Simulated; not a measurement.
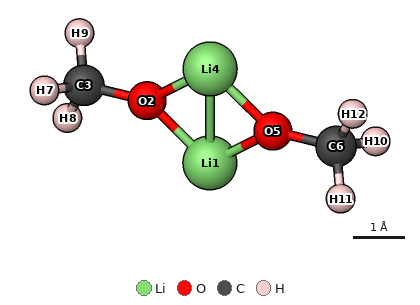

The structure as given in the input (ball-and-stick view, seen at a tilt; atoms are numbered from 1 in the order of the input). Sticks mark near contacts. Bond lengths as drawn: C–H 1.11 to 1.12 Å, C–O 1.38 Å, Li–Li 2.26 Å and Li–O 1.77 to 1.78 Å.

Single-point calculation, with input and output: C$_{2}$H$_{6}$Li$_{2}$O$_{2}$

C$_{2}$H$_{6}$Li$_{2}$O$_{2}$ ((LiOMe)2 ring), computed with RKS PBE0-D4/def2-SVP.

The geometry comes from this level: r2SCAN-D4/def2-SVP.

**The input**
```yaml
crystal:
  periodic: [false, false, false]
  atoms:
    - {symbol: Li, position_ang: [0.866744, -0.436199, -0.576864]}
    - {symbol: O, position_ang: [-0.200852, -1.211688, 0.609904]}
    - {symbol: C, position_ang: [-0.402415, -2.430571, 1.222076]}
    - {symbol: Li, position_ang: [-0.866427, 0.436523, 0.577631]}
    - {symbol: O, position_ang: [0.201085, 1.211974, -0.609252]}
    - {symbol: C, position_ang: [0.402352, 2.430501, -1.222231]}
    - {symbol: H, position_ang: [-0.134707, -2.428890, 2.305253]}
    - {symbol: H, position_ang: [0.197571, -3.253915, 0.769203]}
    - {symbol: H, position_ang: [-1.461695, -2.776985, 1.175071]}
    - {symbol: H, position_ang: [0.133736, 2.428285, -2.305188]}
    - {symbol: H, position_ang: [1.461732, 2.776761, -1.176296]}
    - {symbol: H, position_ang: [-0.197113, 3.254193, -0.769308]}
basis:
  gaussian: {orbitals: def2-SVP, initial_orbitals: start.molden}
hamiltonian: {xc: pbe0, dispersion: d4}
output: {orbitals: {seedname: orbitals}}
```

Launch command:
```bash
dft run in.yaml --threads 4 --pin off --events-out ev --progress --plain --max-ram 3916MiB
```

**The program's output**
```
Functional definition: PBE0
  name "PBE0"
  cite "Adamo & Barone, J. Chem. Phys. 110, 6158 (1999) doi:10.1063/1.478522"
  cite "Perdew, Burke & Ernzerhof, Phys. Rev. Lett. 77, 3865 (1996) doi:10.1103/PhysRevLett.77.3865"
  parent pbe
  parameter a = 0.25
  parameter kappa = 0.804
  parameter beta = 0.06672455060314922
  exchange = (1 - a)*pbe_x(kappa = kappa, mu = beta*pi^2/3) + a*exact_x
  correlation = pbe_c(beta = beta)
1222 factors; their error is unknown
mean field evaluation 1: about -6665.6797 eV, gradient 3.3e0 eV
mean field evaluation 2: about -6665.7034 eV, gradient 2.2e-2 eV
mean field evaluation 4: about -6665.6909 eV, gradient 3.4e-5 eV
mean field evaluation 8: about -6664.5417 eV, gradient 2.4e1 eV
mean field evaluation 16: about -6665.6909 eV, gradient 1.9e-2 eV
mean field -6665.69085086 eV, -244.9596206016 hartree, gradient 3.3e-5 eV, S^2 0.000000; 1 other end points of the search recorded, 0 dependent functions left out
reference -6665.69093926 eV, -244.9596238503 hartree; 20, 20 occupied and 84, 84 virtual orbitals, 1222 factors
Total energy: -6665.83178604 eV, -244.9647998739 hartree
```

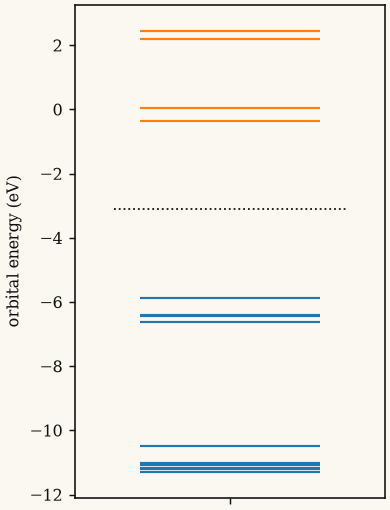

Orbital energies near the frontier; the dotted line parts filled from empty levels, and levels within 0.02 eV of each other stand side by side. Highest filled −5.87 eV, lowest empty −0.37 eV, 5.50 eV apart.

**Summary**

```tsv
quantity	value
outcome	converged
total energy	−6665.8318 eV
mean-field energy	−6665.6909 eV
dispersion energy	−0.1408 eV
SCF solution under orbital rotations	stable
HOMO	−5.87 eV
LUMO	−0.37 eV
hardware	4 threads of Arm Neoverse V1, 23 GiB of memory available, shared host
wall time	1.9 s (CPU time 5.7 s)
peak memory	0.21 GiB
```
